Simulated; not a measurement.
## Single-point calculation, with input and output: Al₂Cu

Al₂Cu (Fm-3m, 18 atoms in the cell), computed with DFT, PBE, plane waves, PAW, no spin polarisation.

The structure derives from a Materials Project entry.

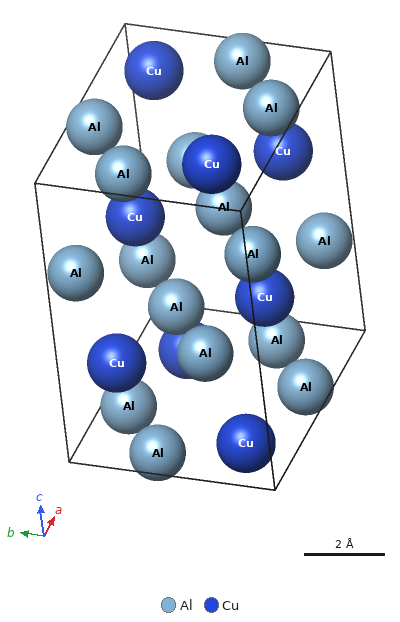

Figure 1. The structure (spheres-only view of the cell of the calculation, seen at an oblique angle).

Input
```yaml
crystal:
  lattice:
    - [4.0892560504, 0.0, 5.7824626538]
    - [-4.0892560504, 0.0, 5.7824626538]
    - [2.0446280252, -6.1338840756, 2.8912313269]
  atoms:
    - { symbol: Al, position: [0.2916666667, 0.125, 0.6666666667] }
    - { symbol: Al, position: [0.4583333333, 0.625, 0.3333333333] }
    - { symbol: Al, position: [0.625, 0.125, 1.0] }
    - { symbol: Al, position: [0.9583333333, 0.125, 0.3333333333] }
    - { symbol: Al, position: [0.7916666667, 0.625, 0.6666666667] }
    - { symbol: Al, position: [0.125, 0.625, 0.0] }
    - { symbol: Al, position: [0.375, 0.875, 0.0] }
    - { symbol: Al, position: [0.5416666667, 0.375, 0.6666666667] }
    - { symbol: Al, position: [0.7083333333, 0.875, 0.3333333333] }
    - { symbol: Al, position: [0.0416666667, 0.875, 0.6666666667] }
    - { symbol: Al, position: [0.875, 0.375, 0.0] }
    - { symbol: Al, position: [0.2083333333, 0.375, 0.3333333333] }
    - { symbol: Cu, position: [0.4166666667, 0.75, 0.6666666667] }
    - { symbol: Cu, position: [0.5833333333, 0.25, 0.3333333333] }
    - { symbol: Cu, position: [0.75, 0.75, 0.0] }
    - { symbol: Cu, position: [0.0833333333, 0.75, 0.3333333333] }
    - { symbol: Cu, position: [0.9166666667, 0.25, 0.6666666667] }
    - { symbol: Cu, position: [0.25, 0.25, 1.0] }
basis:
  ecutwfc: 420
  xc_grid: 2
kpoints:
  mp_grid: { grid: [5, 4, 5], shift: [0.0, 0.5, 0.0] }
hamiltonian:
  xc: pbe
scf:
  occupations: { method: gaussian, width: 0.1 }
  mixing: { preconditioner: kerker_dos }
output:
  forces: true
  eigenvalues: true
  stress: true
```

Hardware: 4 threads of Intel Xeon @ 2.50GHz (Skylake/Cascade Lake), 189 GiB of memory available, shared host.

Command:
```bash
dft run input.yaml --threads 4 --pin off --max-ram 10240MiB --backend cpu --events-out ev --progress --plain --runs-dir out
```

Log
```
Engine: dft, x86_64-unknown-linux-gnu
Pseudopotentials: kind: paw
Pseudopotential: Al, paw, valence charge 3, recommended cutoff 420 eV (normal), Al.paw
Pseudopotential: Cu, paw, valence charge 19, recommended cutoff 420 eV (normal), Cu.paw
Functional definition: PBE
  parameter kappa = 0.804
  parameter beta = 0.06672455060314922
  exchange = pbe_x(kappa = kappa, mu = beta*pi^2/3)
  correlation = pbe_c(beta = beta)
Crystal: 18 atoms, lattice volume = 290.083 Å³
Basis set: ecut = 420 eV, 5695 PW (Γ), exchange–correlation on 96×96×96 points (8 copies of the dense FFT grid, shifted against one another)
Bands: 93, of which v1, the nominal top of the filled ones, is band 75 counted from 1 (74 counted from 0)
Symmetry: 24 space group operations
Space group: I4/mmm (ITA 139), of the structure as read, at distance tolerance 6.6e-5 Å
k-points: 30 of 100
Non-local potential: Al, projectors of the file, l = 0: 2, l = 1: 2, l = 2: 1
Non-local potential: Cu, projectors of the file, l = 0: 3, l = 1: 2, l = 2: 3, l = 3: 1
PAW form: soft (Blöchl's): semilocal exchange-correlation on the pseudo side does not see the compensation charge
PAW one-centre angular grid: Al, 110 points (default); XC on 64 Gauss nodes
PAW one-centre angular grid: Cu, 590 points (default); XC on 64 Gauss nodes
Initial density: superposition of atomic densities (neutral atoms: chi_scale 0, normalization atom), corrected by the library's trained network
Initial wavefunctions: pseudopotential atomic-orbital guess
Functional: x = pbe(κ = 0.804, μ = 0.2195149727645171), c = pbe(β = 0.06672455060314922)
SCF iter   1: F=—  HF=-46204.402615 eV  |F-HF|=—  |Δ(HF+E_count)|=         —  Δρ=1.41e-3  dr2=4.82e-3  ethr=1.77e-3  ⟨swp⟩=7.5  Hψ=12125  notcnv=0  defer=23
SCF iter   2: F=—  HF=-46204.405890 eV  |F-HF|=—  |Δ(HF+E_count)|=   3.28e-3  Δρ=1.16e-3  dr2=3.35e-3  ethr=3.21e-6  ⟨swp⟩=2.0  Hψ=4711  notcnv=0  defer=29
SCF iter   3: F=—  HF=-46204.407613 eV  |F-HF|=—  |Δ(HF+E_count)|=   1.72e-3  Δρ=1.83e-3  dr2=6.09e-3  ethr=2.23e-6  ⟨swp⟩=3.0  Hψ=5036  notcnv=0  defer=29
SCF iter   4: F=—  HF=-46204.407174 eV  |F-HF|=—  |Δ(HF+E_count)|=   4.39e-4  Δρ=2.68e-4  dr2=1.79e-4  ethr=2.23e-6  ⟨swp⟩=2.0  Hψ=3797  notcnv=0  defer=29
SCF iter   5: F=—  HF=-46204.407232 eV  |F-HF|=—  |Δ(HF+E_count)|=   5.77e-5  Δρ=6.29e-5  dr2=9.79e-6  ethr=1.20e-7  ⟨swp⟩=2.0  Hψ=3800  notcnv=0  defer=29
SCF iter   6: F=—  HF=-46204.407448 eV  |F-HF|=—  |Δ(HF+E_count)|=   2.16e-4  Δρ=7.09e-5  dr2=8.90e-6  ethr=6.53e-9  ⟨swp⟩=2.0  Hψ=4015  notcnv=0  defer=29
SCF iter   7: F=-46204.407447 eV  HF=-46204.407447 eV  |F-HF|=6.98e-8  |Δ(HF+E_count)|=   8.67e-7  Δρ=6.62e-6  dr2=8.07e-8  ethr=6.67e-11  ⟨swp⟩=12.6  Hψ=13852  notcnv=0
SCF 1 converged in 7 iterations: F = -46204.407447 eV  dr2 = 8.07e-8
  greatest PAW one-centre occupation: 1.000 electrons in one spin orbital (limit 2), on the Cu atom at site 17 (counted from 0), in its partial waves of l = 0
SCF converged after 7 iterations
Free energy (F): -46204.407447 eV
Harris-Foulkes:  -46204.407447 eV  (|F-HF|=6.98e-8)
Internal energy: -46204.382987 eV  (E = F + TS)
E sigma→0 (E₀):  -46204.395217 eV
Entropy (-TS):   -0.024460 eV (-1.359 meV/atom)
Fermi energy:    9.108888 eV
--- Per-component energies (eV) ---
  E_band       = -2980.985425
  E_kinetic    = 2071.950855
  E_local      = -35522.962035  (includes V_loc(G=0)·N_el)
  E_nonlocal   = 2408.284423
  E_hartree    = 15893.349443
  E_xc         = -1019.987252
  E_vxc        = -1048.951753  (∫ρ·V_xc dr)
  E_paw        = -15542.040260  (= ΣΔE_a)
  E_vpaw       = -2676.044680  (= ΣTr[D̂ρ^β])
  E_aug_tail   = 0.001449  (compensation charges beyond the density's cutoff)
  E_ewald      = -14492.979609
  E_smearing   = -0.024460  (= −TS)
  E_closure    = 0.000000  (closes the sum)
  Σ components = -46204.407447   (vs F -46204.407447, Δ=0.00e0)
--- Forces (eV/Å), atoms counted from 1 ---
  atom   1  Al     0.01063172     0.00000000     0.00356205
  atom   2  Al     0.01063172     0.00000000     0.00356205
  atom   3  Al     0.01063172     0.00000000     0.00356205
  atom   4  Al     0.01063172     0.00000000     0.00356205
  atom   5  Al     0.01063172     0.00000000     0.00356205
  atom   6  Al     0.01063172     0.00000000     0.00356205
  atom   7  Al    -0.01063172    -0.00000000    -0.00356205
  atom   8  Al    -0.01063172    -0.00000000    -0.00356205
  atom   9  Al    -0.01063172    -0.00000000    -0.00356205
  atom  10  Al    -0.01063172    -0.00000000    -0.00356205
  atom  11  Al    -0.01063172    -0.00000000    -0.00356205
  atom  12  Al    -0.01063172    -0.00000000    -0.00356205
  atom  13  Cu     0.00000000    -0.00000000     0.00000000
  atom  14  Cu     0.00000000     0.00000000     0.00000000
  atom  15  Cu     0.00000000    -0.00000000    -0.00000000
  atom  16  Cu    -0.00000000     0.00000000    -0.00000000
  atom  17  Cu    -0.00000000     0.00000000    -0.00000000
  atom  18  Cu     0.00000000     0.00000000     0.00000000
  max |Σ_I F_I| component: 5.64e-18 eV/Å
--- Stress (GPa, compression-positive) ---
        0.094447       0.000000       0.072364
        0.000000       0.243269       0.000000
        0.072364       0.000000      -0.122933
  P = ⅓ Tr σ = 0.0716 GPa (0.716 kbar)
--- Band table (eV; the first three rows and the last of 30) ---
  k-point 0: bands = ["-104.6961", "-104.6961", "-104.6961", "-104.6961", "-104.6961", "-104.6961", "-62.0416", "-62.0416", "-62.0416", "-62.0416", "-62.0416", "-62.0416", "-62.0405", "-62.0405", "-62.0405", "-62.0405", "-62.0404", "-62.0404", "-62.0394", "-62.0393", "-62.0393", "-62.0393", "-62.0393", "-62.0393", "-0.9726", "1.3464", "2.6099", "2.6099", "2.6467", "2.6467", "3.0397", "3.3200", "3.3200", "3.4296", "3.4296", "4.3395", "4.3395", "4.4575", "4.4575", "4.6240", "4.6488", "4.6498", "4.7839", "4.7839", "4.8689", "4.8689", "4.9148", "4.9148", "5.0300", "5.0300", "5.0321", "5.0321", "5.1962", "5.1962", "5.1974", "5.1975", "5.2370", "5.2370", "5.2533", "5.2541", "5.3206", "5.4859", "5.4859", "5.5615", "5.5615", "6.0382", "6.0382", "6.2043", "6.2043", "7.7054", "7.7054", "8.0062", "8.0062", "9.7491", "9.7504", "10.7745", "10.9924", "10.9924", "11.4873", "11.4882", "11.5374", "11.5374", "12.0675", "12.0690", "12.5325", "12.5334", "12.5841", "12.7312", "13.5387", "13.6650", "13.6650", "13.7071", "14.2899"]
  k-point 1: bands = ["-104.6961", "-104.6961", "-104.6961", "-104.6961", "-104.6961", "-104.6961", "-62.0417", "-62.0416", "-62.0416", "-62.0416", "-62.0416", "-62.0416", "-62.0405", "-62.0405", "-62.0405", "-62.0404", "-62.0404", "-62.0404", "-62.0394", "-62.0393", "-62.0393", "-62.0393", "-62.0393", "-62.0393", "-0.8156", "1.4394", "1.4993", "2.0568", "2.9407", "2.9706", "3.1415", "3.3227", "3.4756", "3.6833", "3.8346", "3.9794", "4.1522", "4.5729", "4.5841", "4.6149", "4.6723", "4.6735", "4.6831", "4.7499", "4.8251", "4.8891", "4.9412", "5.0187", "5.1006", "5.1187", "5.1220", "5.1224", "5.1715", "5.1989", "5.2105", "5.2265", "5.2283", "5.2456", "5.2822", "5.3201", "5.3289", "5.3399", "5.3551", "5.5045", "5.7944", "5.8601", "6.1619", "6.5711", "6.9190", "7.3760", "7.4692", "8.5799", "8.7903", "8.8685", "9.2557", "9.8078", "10.4756", "10.4770", "11.2462", "11.2532", "11.6982", "11.7370", "11.9198", "12.1949", "12.3898", "12.6403", "13.1518", "13.1923", "13.2788", "13.7219", "13.8202", "13.9200", "14.0091"]
  k-point 2: bands = ["-104.6961", "-104.6961", "-104.6961", "-104.6961", "-104.6961", "-104.6961", "-62.0417", "-62.0417", "-62.0416", "-62.0416", "-62.0416", "-62.0416", "-62.0405", "-62.0405", "-62.0405", "-62.0404", "-62.0404", "-62.0404", "-62.0393", "-62.0393", "-62.0393", "-62.0393", "-62.0393", "-62.0393", "-0.3486", "0.4146", "1.7488", "1.9489", "2.6524", "2.7285", "2.7634", "3.4125", "3.6867", "3.7050", "4.0227", "4.1776", "4.4214", "4.4967", "4.6466", "4.6748", "4.7150", "4.7158", "4.7438", "4.7666", "4.8103", "4.8408", "4.9320", "5.0824", "5.0998", "5.1095", "5.1320", "5.1329", "5.1548", "5.2172", "5.2196", "5.2301", "5.2506", "5.2514", "5.2636", "5.2815", "5.3089", "5.4315", "5.4416", "5.6098", "5.9268", "6.7577", "6.8862", "7.0111", "7.0696", "7.1069", "7.6221", "8.0895", "8.1382", "8.9614", "9.0158", "9.4508", "9.8481", "9.9068", "10.8739", "11.0340", "11.7671", "11.8964", "11.9955", "12.2636", "12.3085", "12.5257", "12.6857", "12.6987", "13.1316", "13.3965", "13.3990", "13.7186", "13.9481"]
  k-point 29: bands = ["-104.6961", "-104.6961", "-104.6961", "-104.6961", "-104.6961", "-104.6961", "-62.0416", "-62.0416", "-62.0416", "-62.0416", "-62.0416", "-62.0416", "-62.0405", "-62.0405", "-62.0405", "-62.0405", "-62.0404", "-62.0404", "-62.0393", "-62.0393", "-62.0393", "-62.0393", "-62.0393", "-62.0393", "0.0776", "0.2820", "1.0369", "1.7599", "2.3078", "2.6106", "3.1323", "3.4454", "3.7811", "4.1112", "4.2175", "4.2870", "4.4002", "4.5429", "4.5767", "4.7399", "4.7535", "4.7781", "4.7986", "4.8446", "4.9243", "4.9488", "4.9613", "4.9780", "5.0159", "5.0398", "5.0466", "5.0517", "5.0908", "5.1521", "5.1533", "5.2054", "5.2348", "5.2705", "5.2822", "5.3057", "5.3563", "5.4244", "5.8622", "6.1732", "6.2997", "6.3769", "6.7152", "6.7418", "7.5480", "7.6932", "7.7199", "7.9888", "8.0170", "8.5553", "8.5579", "8.8453", "9.0860", "10.2828", "10.5279", "10.5835", "10.7964", "10.8232", "11.5168", "11.9315", "12.0411", "12.1950", "12.9058", "13.2386", "13.5150", "13.8117", "14.0101", "14.6469", "14.7471"]
```

Key numbers

```json
{"quantity": "outcome", "value": "converged"}
{"quantity": "space group (tolerance 0.01 Å)", "value": "Fm-3m (225)"}
{"quantity": "electrons treated", "value": "150"}
{"quantity": "free energy", "value": "−46204.4074 eV"}
{"quantity": "Fermi energy", "value": "9.109 eV"}
{"quantity": "gap on the k-point mesh", "value": "none (metallic)"}
{"quantity": "pressure", "value": "0.07 GPa"}
{"quantity": "largest force (length of the vector)", "value": "0.011 eV/Å"}
{"quantity": "wall time", "value": "30 s (CPU time 1.8 min)"}
{"quantity": "peak memory", "value": "1.2 GiB"}
```

Remarks

Settings chosen away from the usual ones: scf.mixing.preconditioner set to kerker_dos.
